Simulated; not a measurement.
# B2H (quartet): correlated methods under varied settings at distance B1–H3 = 0.957 Å

What do other methods and options give for B2H (quartet) at this geometry, and how long do they take?

The runs use an electronic-structure code, Gaussian basis; the settings change from run to run.

24 further runs of the same task are left out: 2 for a known fault of the program, 17 that didn't finish, 5 set aside as unsound or not needed.

### Step 1. The system

The geometry derives from a PBE0/def2-TZVP stationary point (not a proven minimum). One bond is set to the value named and the two fragments are kept rigid.

3 atoms, charge 0, spin multiplicity 4.

Atoms are counted from 1 here; the program's logs count them from 0.

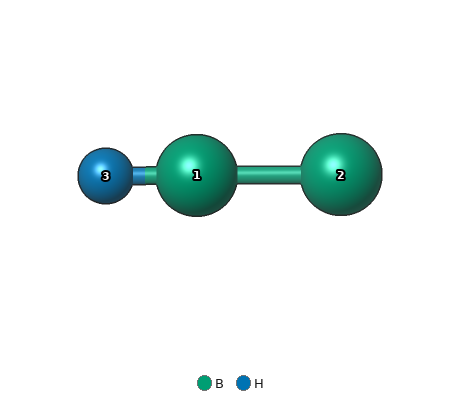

The geometry (boron teal, hydrogen blue); atoms are numbered from 1 in the order of the file.

### Step 2. HF/6-31G

in.yaml reads:

```yaml
crystal:
  periodic: [false, false, false]
  atoms:
    - {symbol: B, position_ang: [0.000000, 0.000000, 0.187809]}
    - {symbol: B, position_ang: [0.000000, 0.000000, -1.332618]}
    - {symbol: H, position_ang: [0.000000, 0.000000, 1.144809]}
basis:
  gaussian: {orbitals: 6-31G}
magnetization: {spin_polarized: true, initial_magnetization: 3}
hamiltonian: {xc: hf}
output: {forces: true, orbitals: {seedname: orbitals}}
```

Run with:

```bash
dft run in.yaml --threads 1 --pin off --events-out ev --progress --plain --max-ram 2393MiB
```

The log of the run:

```text
Functional definition: HF
  name "HF"
  cite "Fock, Z. Phys. 61, 126 (1930) doi:10.1007/BF01340294"
  parent pbe
  exchange = exact_x
  correlation = 0
284 factors; integrals over basis functions are off by at most 1.3e-4 eV
mean field evaluation 1: about -1352.2354 eV, gradient 9.1e0 eV
mean field evaluation 2: about -1352.2439 eV, gradient 9.1e0 eV
mean field evaluation 4: about -1353.5192 eV, gradient 1.7e0 eV
mean field evaluation 8: about -1353.6141 eV, gradient 1.1e-1 eV
mean field -1353.61440210 eV, -49.7444117644 hartree, gradient 1.3e-5 eV, S^2 3.753645; 0 other end points of the search recorded, 0 dependent functions left out
the calculation of the forces begins
reference -1353.61440210 eV, -49.7444117644 hartree; 7, 4 occupied and 13, 16 virtual orbitals, 284 factors
Total energy: -1353.61440210 eV, -49.7444117644 hartree
Atom 0 at     0.000000     0.000000     0.187809 Å, force    -0.000000     0.000000   -10.913696 eV/Å
Atom 1 at     0.000000     0.000000    -1.332618 Å, force     0.000000     0.000000     0.230231 eV/Å
Atom 2 at     0.000000     0.000000     1.144809 Å, force     0.000000    -0.000000    10.683464 eV/Å
Dipole moment:     0.000000     0.000000     0.165800 e Å
```

It took 0.33 s on 1 thread of Intel Xeon at 2.50GHz, shared host.

From the report: ⟨S²⟩ of the determinant 3.754 (pure quartet: 3.75).

### Step 3. CASSCF(7,5)/def2-SVP

in.yaml reads:

```yaml
crystal:
  periodic: [false, false, false]
  atoms:
    - {symbol: B, position_ang: [0.000000, 0.000000, 0.187809]}
    - {symbol: B, position_ang: [0.000000, 0.000000, -1.332618]}
    - {symbol: H, position_ang: [0.000000, 0.000000, 1.144809]}
basis:
  gaussian: {orbitals: def2-SVP}
magnetization: {spin_polarized: false, initial_magnetization: 3}
correlation: {active_space: {window: {electrons: 7, orbitals: 5}, states: [{multiplicity: 4, weights: [0.5, 1, 0.5]}], root: 2}}
output: {forces: true}
```

Launched as before.

The log of the run (excerpt; [...] marks lines left out):

```text
Functional definition: HF
  name "HF"
  cite "Fock, Z. Phys. 61, 126 (1930) doi:10.1007/BF01340294"
  parent pbe
[...]
556 factors; integrals over basis functions are off by at most 1.6e-7 eV
[...]
mean field -1352.74584418 eV, -49.7124928497 hartree, gradient 7.9e-7 eV, S^2 3.750000; 0 other end points of the search recorded, 0 dependent functions left out
reference -1352.74584418 eV, -49.7124928497 hartree; 7, 4 occupied and 26, 29 virtual orbitals, 556 factors
state -1352.56873213 eV, -49.7059841019 hartree
state -1345.93910167 eV, -49.4623496761 hartree
state -1345.85861282 eV, -49.4593917655 hartree
[...]
Total energy: -1345.85861282 eV, -49.4593917655 hartree
Atom 0 at     0.000000     0.000000     0.187809 Å, force     0.000000     0.000000   -11.358301 eV/Å
Atom 1 at     0.000000     0.000000    -1.332618 Å, force    -0.000000    -0.000000    -0.060388 eV/Å
Atom 2 at     0.000000     0.000000     1.144809 Å, force    -0.000000    -0.000000    11.418689 eV/Å
Dipole moment:    -0.000000     0.000000     0.132566 e Å
```

Run time: 1.5 s. Hardware: 1 thread of Intel Xeon at 2.50GHz, shared host.

From the report: 10 determinants; active occupations (of the averaged states) 2.00, 1.50, 1.25, 1.25, 1.00.

### Step 4. CASSCF(3,10)/6-31G

in.yaml reads:

```yaml
crystal:
  periodic: [false, false, false]
  atoms:
    - {symbol: B, position_ang: [0.000000, 0.000000, 0.187809]}
    - {symbol: B, position_ang: [0.000000, 0.000000, -1.332618]}
    - {symbol: H, position_ang: [0.000000, 0.000000, 1.144809]}
basis:
  gaussian: {orbitals: 6-31G, fitting: {mean_field: def2-universal-jkfit}}
magnetization: {spin_polarized: false, initial_magnetization: 3}
hamiltonian: {pseudopotentials: {relativity: none}}
correlation: {active_space: {window: {electrons: 3, orbitals: 10}, states: [{multiplicity: 4, weights: [1, 1, 1, 1]}], root: 3}}
accuracy: high
```

The command is unchanged.

The log of the run:

```text
Functional definition: HF
  name "HF"
  cite "Fock, Z. Phys. 61, 126 (1930) doi:10.1007/BF01340294"
  parent pbe
  exchange = exact_x
  correlation = 0
168 factors; integrals over basis functions are off by at most 1.1e-2 eV
mean field evaluation 1: about -1352.1775 eV, gradient 1.0e1 eV
mean field evaluation 2: about -1353.3283 eV, gradient 3.8e0 eV
mean field evaluation 4: about -1353.5696 eV, gradient 9.5e-1 eV
mean field evaluation 8: about -1353.5790 eV, gradient 1.3e-8 eV
mean field -1353.57898157 eV, -49.7431100840 hartree, gradient 1.3e-8 eV, S^2 3.750000; 0 other end points of the search recorded, 0 dependent functions left out
reference -1353.57898157 eV, -49.7431100840 hartree; 7, 4 occupied and 13, 16 virtual orbitals, 168 factors
state -1354.02595140 eV, -49.7595359222 hartree
state -1349.64728865 eV, -49.5986230342 hartree
state -1349.64683161 eV, -49.5986062381 hartree
state -1349.48281777 eV, -49.5925788408 hartree
Total energy: -1349.48281777 eV, -49.5925788408 hartree
```

It took 3.1 s on 1 thread of Intel Xeon at 2.50GHz, shared host.

From the report: 120 determinants; active occupations (of the averaged states) 1.00, 0.62, 0.62, 0.38, 0.38, 0.00, 0.00, 0.00, 0.00, 0.00.

### Step 5. MP2 on ROHF/def2-SVPD

in.yaml reads:

```yaml
crystal:
  periodic: [false, false, false]
  atoms:
    - {symbol: B, position_ang: [0.000000, 0.000000, 0.187809]}
    - {symbol: B, position_ang: [0.000000, 0.000000, -1.332618]}
    - {symbol: H, position_ang: [0.000000, 0.000000, 1.144809]}
basis:
  gaussian: {orbitals: def2-SVPD, fitting: {mean_field: def2-universal-jkfit}}
magnetization: {spin_polarized: false, initial_magnetization: 3}
correlation: {method: mp2, electrons: all}
accuracy: high
output: {forces: true}
```

The command is unchanged.

The log of the run (excerpt; [...] marks lines left out):

```text
Functional definition: HF
  name "HF"
  cite "Fock, Z. Phys. 61, 126 (1930) doi:10.1007/BF01340294"
  parent pbe
[...]
168 factors; integrals over basis functions are off by at most 1.7e-1 eV
[...]
mean field -1352.78395116 eV, -49.7138932552 hartree, gradient 2.5e-8 eV, S^2 3.750000; 0 other end points of the search recorded, 0 dependent functions left out
[...]
reference -1352.78395116 eV, -49.7138932552 hartree; 7, 4 occupied and 41, 44 virtual orbitals, 168 factors
second order -2.98345921 eV of doubles, -0.02062859 eV of singles
[...]
Total energy: -1355.78803896 eV, -49.8242914458 hartree
Atom 0 at     0.000000     0.000000     0.187809 Å, force    -0.000000     0.000000   -10.760838 eV/Å
Atom 1 at     0.000000     0.000000    -1.332618 Å, force     0.000000    -0.000000    -0.452607 eV/Å
Atom 2 at     0.000000     0.000000     1.144809 Å, force    -0.000000    -0.000000    11.213445 eV/Å
Dipole moment:    -0.000000     0.000000     0.143579 e Å
```

It took 0.55 s on 1 thread of Intel Xeon at 2.50GHz, shared host.

### Step 6. HF/def2-SVPD

in.yaml reads:

```yaml
crystal:
  periodic: [false, false, false]
  atoms:
    - {symbol: B, position_ang: [0.000000, 0.000000, 0.187809]}
    - {symbol: B, position_ang: [0.000000, 0.000000, -1.332618]}
    - {symbol: H, position_ang: [0.000000, 0.000000, 1.144809]}
basis:
  gaussian: {orbitals: def2-SVPD}
magnetization: {spin_polarized: true, initial_magnetization: 3}
hamiltonian: {xc: hf}
output: {orbitals: {seedname: orbitals}}
```

Same command.

The log of the run:

```text
Functional definition: HF
  name "HF"
  cite "Fock, Z. Phys. 61, 126 (1930) doi:10.1007/BF01340294"
  parent pbe
  exchange = exact_x
  correlation = 0
484 factors; their error is unknown
mean field evaluation 1: about -1351.3839 eV, gradient 9.8e0 eV
mean field evaluation 2: about -1352.4727 eV, gradient 3.8e0 eV
mean field evaluation 4: about -1352.7660 eV, gradient 9.1e-1 eV
mean field evaluation 8: about -1352.7985 eV, gradient 3.1e-2 eV
mean field -1352.81921017 eV, -49.7151889999 hartree, gradient 1.7e-5 eV, S^2 3.753575; 0 other end points of the search recorded, 0 dependent functions left out
reference -1352.81921017 eV, -49.7151889999 hartree; 7, 4 occupied and 41, 44 virtual orbitals, 484 factors
Total energy: -1352.81921017 eV, -49.7151889999 hartree
```

Run time: 0.34 s. Hardware: 1 thread of Intel Xeon at 2.50GHz, shared host.

From the report: ⟨S²⟩ of the determinant 3.754 (pure quartet: 3.75).

### Step 7. BCCD(T)/6-31G

in.yaml: that of step 6 with these lines changed.

```diff
@@ -7,5 +7,6 @@
 basis:
-  gaussian: {orbitals: def2-SVPD}
+  gaussian: {orbitals: 6-31G, point_charges: [{charge: -0.50, position_ang: [2.900, 0.176, 0.949]}]}
 magnetization: {spin_polarized: true, initial_magnetization: 3}
-hamiltonian: {xc: hf}
-output: {orbitals: {seedname: orbitals}}
+hamiltonian: {xc: {name: B3LYP}}
+correlation: {method: bccd_t, electrons: valence}
+accuracy: high
```

The command is unchanged.

The log of the run (excerpt; [...] marks lines left out):

```text
Functional definition: B3LYP
  name "B3LYP"
  cite "Stephens, Devlin, Chabalowski & Frisch, J. Phys. Chem. 98, 11623 (1994) doi:10.1021/j100096a001"
  cite "Becke, Phys. Rev. A 38, 3098 (1988) doi:10.1103/PhysRevA.38.3098"
  cite "Lee, Yang & Parr, Phys. Rev. B 37, 785 (1988) doi:10.1103/PhysRevB.37.785"
  cite "Vosko, Wilk & Nusair, Can. J. Phys. 58, 1200 (1980) doi:10.1139/p80-159"
[...]
452 factors; integrals over basis functions are off by at most 3.0e-9 eV
[...]
mean field -1362.07668420 eV, -50.0553948955 hartree, gradient 3.5e-8 eV, S^2 3.751287; 0 other end points of the search recorded, 0 dependent functions left out
2 core orbitals not correlated: weight in the atoms' cores, before any rotation towards them, 1.000 or more for the frozen orbitals, at most 0.000 for the correlated occupied ones
reference -1353.53229484 eV, -49.7413943781 hartree; 5, 2 occupied and 13, 16 virtual orbitals, 452 factors
second order -1.76000327 eV of doubles, -0.08813361 eV of singles
cycle   1  -2.16699083 eV  change   -3.2e-1 eV  update   4.6e-2
[...]
cycle  22  -2.30280062 eV  change  -1.8e-10 eV  update  5.5e-10
perturbative correction -0.05036950 eV, -0.0018510450 hartree
Total energy: -1355.88546496 eV, -49.8278717850 hartree
```

Wall time 2.2 s (1 thread of Intel Xeon at 2.50GHz, shared host).

From the report: ⟨S²⟩ of the determinant 3.751 (pure quartet: 3.75); correlation -2.3532 eV; largest double amplitude 0.10.

### Step 8. NEVPT4(SD)(3,9)/6-31G

in.yaml reads:

```yaml
crystal:
  periodic: [false, false, false]
  atoms:
    - {symbol: B, position_ang: [0.000000, 0.000000, 0.187809]}
    - {symbol: B, position_ang: [0.000000, 0.000000, -1.332618]}
    - {symbol: H, position_ang: [0.000000, 0.000000, 1.144809]}
basis:
  gaussian: {orbitals: 6-31G}
magnetization: {spin_polarized: false, initial_magnetization: 3}
hamiltonian: {pseudopotentials: {relativity: scalar}}
correlation: {method: fic_nevpt4_sd, electrons: outside_noble_gas, active_space: {window: {electrons: 3, orbitals: 9}, states: [{multiplicity: 4, weights: [0.5, 1, 1]}], root: 2}}
```

Same command.

The log of the run (excerpt; [...] marks lines left out):

```text
Functional definition: HF
  name "HF"
  cite "Fock, Z. Phys. 61, 126 (1930) doi:10.1007/BF01340294"
  parent pbe
[...]
436 factors; integrals over basis functions are off by at most 1.3e-7 eV
[...]
mean field -1353.93316150 eV, -49.7561259564 hartree, gradient 1.4e-6 eV, S^2 3.750000; 0 other end points of the search recorded, 0 dependent functions left out
reference -1353.93316150 eV, -49.7561259564 hartree; 7, 4 occupied and 13, 16 virtual orbitals, 436 factors
state -1354.35844285 eV, -49.7717547577 hartree
state -1349.99489372 eV, -49.6113972847 hartree
state -1349.99489372 eV, -49.6113972847 hartree
state -1354.35844285 eV, -49.7717547577 hartree; corrected -1356.12656264 eV, -49.8367319614 hartree
state -1349.99489372 eV, -49.6113972847 hartree; corrected -1351.56919219 eV, -49.6692516866 hartree
state -1349.99489372 eV, -49.6113972847 hartree; corrected -1351.56919219 eV, -49.6692516866 hartree
Total energy: -1351.56919219 eV, -49.6692516866 hartree
Relativity: scalar
```

Run time: 9 s. Hardware: 1 thread of Intel Xeon at 2.50GHz, shared host.

From the report: 27 determinants; active occupations (of the averaged states) 1.00, 0.59, 0.59, 0.40, 0.40, 0.00, 0.00, 0.00, 0.00.

### Step 9. CASCI(3,5)/6-31G

in.yaml reads:

```yaml
crystal:
  periodic: [false, false, false]
  atoms:
    - {symbol: B, position_ang: [0.000000, 0.000000, 0.187809]}
    - {symbol: B, position_ang: [0.000000, 0.000000, -1.332618]}
    - {symbol: H, position_ang: [0.000000, 0.000000, 1.144809]}
basis:
  gaussian: {orbitals: 6-31G}
magnetization: {spin_polarized: false, initial_magnetization: 3}
correlation: {active_space: {window: {electrons: 3, orbitals: 5}, fixed_orbitals: true}}
```

Launched as before.

The log of the run:

```text
Functional definition: HF
  name "HF"
  cite "Fock, Z. Phys. 61, 126 (1930) doi:10.1007/BF01340294"
  parent pbe
  exchange = exact_x
  correlation = 0
284 factors; integrals over basis functions are off by at most 1.3e-4 eV
mean field evaluation 1: about -1352.1701 eV, gradient 1.0e1 eV
mean field evaluation 2: about -1352.1769 eV, gradient 1.0e1 eV
mean field evaluation 4: about -1353.5300 eV, gradient 1.3e0 eV
mean field evaluation 8: about -1353.5794 eV, gradient 1.1e-1 eV
mean field -1353.57948508 eV, -49.7431285876 hartree, gradient 1.4e-6 eV, S^2 3.750000; 0 other end points of the search recorded, 0 dependent functions left out
reference -1353.57948508 eV, -49.7431285876 hartree; 7, 4 occupied and 13, 16 virtual orbitals, 284 factors
state -1353.76746803 eV, -49.7500368335 hartree
Total energy: -1353.76746803 eV, -49.7500368335 hartree
```

Wall time 0.15 s (1 thread of Intel Xeon at 2.50GHz, shared host).

From the report: 4 determinants; active occupations 1.00, 0.99, 0.99, 0.01, 0.01.

### Step 10. CCSDT/6-31G

in.yaml reads:

```yaml
crystal:
  periodic: [false, false, false]
  atoms:
    - {symbol: B, position_ang: [0.000000, 0.000000, 0.187809]}
    - {symbol: B, position_ang: [0.000000, 0.000000, -1.332618]}
    - {symbol: H, position_ang: [0.000000, 0.000000, 1.144809]}
basis:
  gaussian: {orbitals: 6-31G}
magnetization: {spin_polarized: true, initial_magnetization: 3}
hamiltonian: {xc: {name: r2SCAN}}
correlation: {method: ccsdt, electrons: all}
scf: {lower_state_search: light}
```

Same command.

The log of the run (excerpt; [...] marks lines left out):

```text
Functional definition: r2SCAN
  name "r2SCAN"
  cite "Furness, Kaplan, Ning, Perdew & Sun, J. Phys. Chem. Lett. 11, 8208 (2020) doi:10.1021/acs.jpclett.0c02405"
  cite "Furness, Kaplan, Ning, Perdew & Sun, J. Phys. Chem. Lett. 11, 9248 (2020) doi:10.1021/acs.jpclett.0c03077"
  parent r2scan
[...]
436 factors; integrals over basis functions are off by at most 1.3e-7 eV
[...]
mean field -1361.05990605 eV, -50.0180289879 hartree, gradient 8.4e-7 eV, S^2 3.753723; 0 other end points of the search recorded, 0 dependent functions left out
reference -1353.47581325 eV, -49.7393187180 hartree; 7, 4 occupied and 13, 16 virtual orbitals, 436 factors
second order -1.81636047 eV of doubles, -0.09544213 eV of singles
cycle   1  -2.22864406 eV  change   -3.2e-1 eV  update   4.9e-2
[...]
cycle  13  -2.43594390 eV  change   -5.0e-7 eV  update   5.5e-7
Total energy: -1355.91175715 eV, -49.8288380053 hartree
```

Wall time 3.3 s (1 thread of Intel Xeon at 2.50GHz, shared host).

From the report: ⟨S²⟩ of the determinant 3.754 (pure quartet: 3.75); correlation -2.4359 eV; T1 0.010; largest double amplitude 0.10. The orbitals are Kohn-Sham ones, so correlation energy and T1 don't compare with those on Hartree-Fock orbitals.

### Step 11. The runs in one table

Where basis and cores are those of an earlier FCI/6-31G run (-1355.8540 eV), and the state is the same kind, the miss against it is given.

```tsv
level	correlated	functions	energy (eV)	from FCI (meV)	time
HF/6-31G		20	-1353.6144	2239.6	0.33 s
CASSCF(7,5)/def2-SVP (excited root 2 of an average)		33	-1345.8586		1.5 s
CASSCF(3,10)/6-31G (excited root 3 of an average)		20	-1349.4828		3.1 s
MP2 on ROHF/def2-SVPD	all	48	-1355.7880		0.55 s
HF/def2-SVPD		48	-1352.8192		0.34 s
BCCD(T)/6-31G (beside a point charge, on B3LYP orbitals)	valence	20	-1355.8855		2.2 s
NEVPT4(SD)(3,9)/6-31G (excited root 2 of an average, relativity set)	outside noble gas	20	-1351.5692		9 s
CASCI(3,5)/6-31G		20	-1353.7675	2086.6	0.15 s
CCSDT/6-31G (on r2SCAN orbitals)	all	20	-1355.9118		3.3 s
```

### Step 12. Results

| quantity | value |
| --- | --- |
| runs | 9 |
| quickest | CASCI(3,5)/6-31G, 0.15 s |
| slowest | NEVPT4(SD)(3,9)/6-31G (excited root 2 of an average, relativity set), 9 s |

**Reading.** Total energies in different bases, with other cores or another treatment of relativity can't be set against each other. NEVPT4(SD)(3,9)/6-31G (excited root 2 of an average, relativity set) took 60 times as long as CASCI(3,5)/6-31G; the jobs differ in more than the method. Hartree-Fock, CASSCF and CASCI lack dynamic correlation by design.
